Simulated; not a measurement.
**Run report: BaGaGeH, single-point calculation**

System: BaGaGeH (P3m1, 4 atoms in the cell).
Method: DFT, r2SCAN, PAW with the program's default frozen-core files, scalar-relativistic; levels at fixed fractional wave vectors of a strained or displaced cell, no spin polarisation.

The structure derives from an entry of the Crystallography Open Database. It belongs to a series of runs on one base structure; here: under 4 GPa.

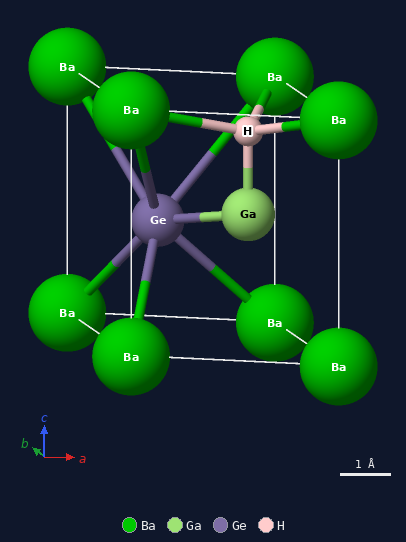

**Figure 1.** The input geometry (ball-and-stick view of the cell of the calculation, seen slightly off an axis).

Input file
```yaml
crystal:
  lattice:
    - [4.25541811768, 0.0, 0.0]
    - [-2.12770905884, 3.68530019364, 0.0]
    - [0.0, 0.0, 5.04653016583]
  atoms:
    - { symbol: Ba, position: [0.0, 0.0, -0.004152515132] }
    - { symbol: Ga, position: [0.666666666667, 0.333333333333, 0.541151125843] }
    - { symbol: Ge, position: [0.333333333333, 0.666666666667, 0.444689611718] }
    - { symbol: H, position: [0.666666666667, 0.333333333333, 0.87821177757] }
kpoints:
  mp_grid: { grid: [6, 6, 4] }
scf:
  occupations: { method: fixed }
  convergence: { dr2_threshold: 1.0e-10 }
hamiltonian:
  xc: r2scan
  pseudopotentials: { kind: paw }
output:
  forces: true
  stress: true
  eigenstates:
    kpoints:
      - [0.0, 0.0, 0.0]
      - [0.0, 0.0, 0.5]
      - [0.5, -0.5, 0.0]
      - [0.0, 0.5, 0.0]
      - [0.5, 0.0, 0.0]
      - [-0.5, 0.0, -0.5]
      - [-0.5, 0.5, 0.5]
      - [0.0, -0.5, 0.5]
  eigenvalues: true
```

Machine: 1 thread of AMD EPYC (Zen 5), 32 GiB of memory available, shared host.

Launch command:
```bash
dft run input.yaml --threads 1 --pin off --max-ram 3072MiB --backend cpu --events-out ev --progress --plain --runs-dir out
```

The program's output
```
Engine: dft, x86_64-unknown-linux-gnu
Pseudopotentials: kind: paw
Pseudopotential: Ba, paw, valence charge 10, recommended cutoff 500 eV (meta_gga), Ba.paw
Pseudopotential: Ga, paw, valence charge 13, recommended cutoff 500 eV (meta_gga), Ga.paw
Pseudopotential: Ge, paw, valence charge 14, recommended cutoff 500 eV (meta_gga), Ge.paw
Pseudopotential: H, paw, valence charge 1, recommended cutoff 500 eV (meta_gga), H.paw
Functional definition: r2SCAN
  parameter k0 = 0.174
  parameter k1 = 0.065
  parameter a1 = 4.9479
  exchange = r2scan_x(k0 = k0, k1 = k1, a1 = a1)
  correlation = r2scan_c
Crystal: 4 atoms, lattice volume = 79.142 Å³
Basis set: ecut = 500 eV, 2029 PW (Γ), exchange–correlation on 128×128×160 points (64 copies of the dense FFT grid, shifted against one another)
Bands: 23, of which v1, the nominal top of the filled ones, is band 19 counted from 1 (18 counted from 0)
Symmetry: 6 space group operations
Space group: P3m1 (ITA 156), of the structure as read, at distance tolerance 4.3e-5 Å
k-points: 24 of 144 (time reversal used)
Non-local potential: Ba, projectors of the file, l = 0: 3, l = 1: 2, l = 2: 2, l = 3: 2
Non-local potential: Ga, projectors of the file, l = 0: 2, l = 1: 2, l = 2: 3, l = 3: 1
Non-local potential: Ge, projectors of the file, l = 0: 2, l = 1: 2, l = 2: 3, l = 3: 1
Non-local potential: H, projectors of the file, l = 0: 2, l = 1: 1
PAW form: soft (Blöchl's): semilocal exchange-correlation on the pseudo side does not see the compensation charge
PAW frozen core: Ba, regenerated for the run's functional (the file was generated under x = pbe(κ = 0.804, μ = 0.2195149727645171), c = pbe(β = 0.06672455060314922))
PAW frozen core: Ga, regenerated for the run's functional (the file was generated under x = pbe(κ = 0.804, μ = 0.2195149727645171), c = pbe(β = 0.06672455060314922))
PAW frozen core: Ge, regenerated for the run's functional (the file was generated under x = pbe(κ = 0.804, μ = 0.2195149727645171), c = pbe(β = 0.06672455060314922))
PAW one-centre angular grid: Ba, 302 points (default); XC on 160 Gauss nodes
PAW one-centre angular grid: Ga, 590 points (default); XC on 160 Gauss nodes
PAW one-centre angular grid: Ge, 590 points (default); XC on 160 Gauss nodes
PAW one-centre angular grid: H, 302 points (default); XC on 160 Gauss nodes
Initial density: superposition of atomic densities (neutral atoms: chi_scale 0, normalization atom), corrected by the library's trained network
Initial wavefunctions: pseudopotential atomic-orbital guess
Functional: x = r2scan, c = r2scan; τ floored in thin density (d = 2e-4 eV/Å³)
SCF iter   1: F=—  HF=-14075.887203 eV  |F-HF|=—  |Δ(HF+E_count)|=         —  Δρ=7.18e-3  dr2=4.85e-2  dr2_τ=1.03e-2  ethr=1.77e-3  ⟨swp⟩=4.9  Hψ=2232  notcnv=0  defer=37
preconditioner: auto → Resta (q_TF=auto, 2.414 Å⁻¹)  ε∞=3.0  [insulator: Δε(μ)=0.690 eV  Ē_g=17.894 eV  n_scr=20 (ndim 8)  ℏωp=25.0 eV  f_vac=0.000  ε∞_Penn≈3.0]
SCF iter   2: F=—  HF=-14075.960803 eV  |F-HF|=—  |Δ(HF+E_count)|=   7.36e-2  Δρ=2.60e-3  dr2=8.28e-3  dr2_τ=2.56e-4  ethr=1.28e-4  ⟨swp⟩=3.0  Hψ=1279  notcnv=0  defer=45
SCF iter   3: F=—  HF=-14075.959484 eV  |F-HF|=—  |Δ(HF+E_count)|=   1.32e-3  Δρ=1.66e-3  dr2=2.41e-3  dr2_τ=7.83e-5  ethr=2.18e-5  ⟨swp⟩=3.0  Hψ=955  notcnv=0  defer=45
SCF iter   4: F=—  HF=-14075.959448 eV  |F-HF|=—  |Δ(HF+E_count)|=   3.66e-5  Δρ=3.71e-4  dr2=6.50e-5  dr2_τ=4.15e-6  ethr=6.35e-6  ⟨swp⟩=3.5  Hψ=986  notcnv=0  defer=45
SCF iter   5: F=—  HF=-14075.959467 eV  |F-HF|=—  |Δ(HF+E_count)|=   1.98e-5  Δρ=1.55e-4  dr2=1.67e-5  dr2_τ=4.81e-7  ethr=1.71e-7  ⟨swp⟩=2.0  Hψ=988  notcnv=0  defer=45
SCF iter   6: F=—  HF=-14075.959469 eV  |F-HF|=—  |Δ(HF+E_count)|=   1.26e-6  Δρ=6.39e-5  dr2=2.80e-6  dr2_τ=7.13e-8  ethr=4.40e-8  ⟨swp⟩=2.0  Hψ=984  notcnv=0  defer=9
SCF iter   7: F=—  HF=-14075.959470 eV  |F-HF|=—  |Δ(HF+E_count)|=   1.09e-6  Δρ=1.18e-5  dr2=1.09e-7  dr2_τ=1.58e-9  ethr=7.36e-9  ⟨swp⟩=2.3  Hψ=840  notcnv=0  defer=4
SCF iter   8: F=—  HF=-14075.959470 eV  |F-HF|=—  |Δ(HF+E_count)|=   5.78e-8  Δρ=1.44e-6  dr2=1.82e-9  dr2_τ=4.99e-11  ethr=2.86e-10  ⟨swp⟩=2.0  Hψ=988  notcnv=0  defer=4
SCF iter   9: F=-14075.959470 eV  HF=-14075.959470 eV  |F-HF|=1.46e-11  |Δ(HF+E_count)|=   1.17e-9  Δρ=1.85e-7  dr2=3.64e-11  dr2_τ=8.13e-13  ethr=1.00e-12  ⟨swp⟩=5.8  Hψ=3368  notcnv=0
SCF 1 converged in 9 iterations: F = -14075.959470 eV  dr2 = 3.64e-11
  greatest PAW one-centre occupation: 0.998 electrons in one spin orbital (limit 2), on the Ge atom at site 2 (counted from 0), in its partial waves of l = 2
NSCF: frozen V_eff on 8 k-points
SCF converged after 9 iterations
Free energy (F): -14075.959470 eV
Harris-Foulkes:  -14075.959470 eV  (|F-HF|=1.46e-11)
Internal energy: -14075.959470 eV  (E = F + TS)
E sigma→0 (E₀):  -14075.959470 eV
Fermi energy:    9.316460 eV
--- Per-component energies (eV) ---
  E_band       = -214.640197
  E_kinetic    = 412.952184
  E_local      = -5010.464945  (includes V_loc(G=0)·N_el)
  E_nonlocal   = 902.879109
  E_hartree    = 2270.339810
  E_xc         = -300.401967
  E_vxc        = -291.183172  (∫ρ·V_xc dr)
  E_paw        = -9288.711043  (= ΣΔE_a)
  E_vpaw       = -784.166585  (= ΣTr[D̂ρ^β])
  E_aug_tail   = -0.000482  (compensation charges beyond the density's cutoff)
  E_vtau       = 14.664087  (kinetic-family band-sum trace: ∫τ·v_τ [+ j·A + Jᵃ·Aᵃ] dr)
  E_ewald      = -3060.883717
  E_core_change = -1.668420  (= ΣΔE_core)
  E_smearing   = -0.000000  (= −TS)
  E_closure    = 0.000000  (closes the sum)
  Σ components = -14075.959470   (vs F -14075.959470, Δ=0.00e0)
--- Forces (eV/Å), atoms counted from 1 ---
  atom   1  Ba     0.00000000    -0.00000000     0.00003726
  atom   2  Ga     0.00000000     0.00000000    -0.00037969
  atom   3  Ge     0.00000000    -0.00000000     0.00009950
  atom   4  H      0.00000000    -0.00000000     0.00024111
  max |Σ_I F_I| component: 1.82e-6 eV/Å
--- Stress (GPa, compression-positive) ---
        3.990350       0.000000       0.000000
        0.000000       3.990350       0.000000
        0.000000       0.000000       3.986896
  P = ⅓ Tr σ = 3.9892 GPa (39.892 kbar)
--- Band table (eV; the first three rows and the last of 24) ---
  k-point 0: bands = ["-18.8348", "-14.8218", "-14.8218", "-14.7503", "-14.7503", "-14.7370", "-5.8838", "-5.8037", "-5.8037", "-5.7539", "-5.7539", "-3.9146", "-3.4298", "-3.4298", "-1.2150", "4.6457", "8.3414", "8.7440", "8.7440", "10.1744", "13.1466", "13.1466", "14.0655"]
  k-point 1: bands = ["-18.8317", "-14.8218", "-14.8218", "-14.7504", "-14.7504", "-14.7369", "-5.8809", "-5.8027", "-5.8027", "-5.7555", "-5.7555", "-4.1861", "-3.4234", "-3.4234", "-0.6557", "4.0640", "8.7211", "8.9458", "8.9458", "10.3351", "12.0248", "12.0248", "12.9203"]
  k-point 2: bands = ["-18.8286", "-14.8217", "-14.8217", "-14.7505", "-14.7505", "-14.7368", "-5.8779", "-5.8017", "-5.8017", "-5.7571", "-5.7571", "-4.4024", "-3.4170", "-3.4170", "-0.0643", "3.4360", "9.2085", "9.2085", "9.3165", "10.1296", "11.4083", "11.4083", "12.4367"]
  k-point 23: bands = ["-18.7553", "-14.8209", "-14.8208", "-14.7518", "-14.7496", "-14.7337", "-5.8577", "-5.8239", "-5.7826", "-5.7738", "-5.7517", "-4.0783", "-3.8664", "-3.8328", "1.1485", "1.9752", "5.8311", "6.7361", "8.7565", "13.4923", "13.7490", "14.0397", "14.7568"]
```

Key numbers

| quantity | value |
| --- | --- |
| outcome | converged |
| space group (tolerance 0.01 Å) | P3m1 (156) |
| electrons treated | 38 |
| free energy | −14075.9595 eV |
| Fermi energy | 9.316 eV |
| gap on the k-point mesh | 0.77 eV |
| pressure | 3.99 GPa |
| largest force (length of the vector) | under 0.001 eV/Å |
| wall time | 4.6 s |
| peak memory | 0.57 GiB |
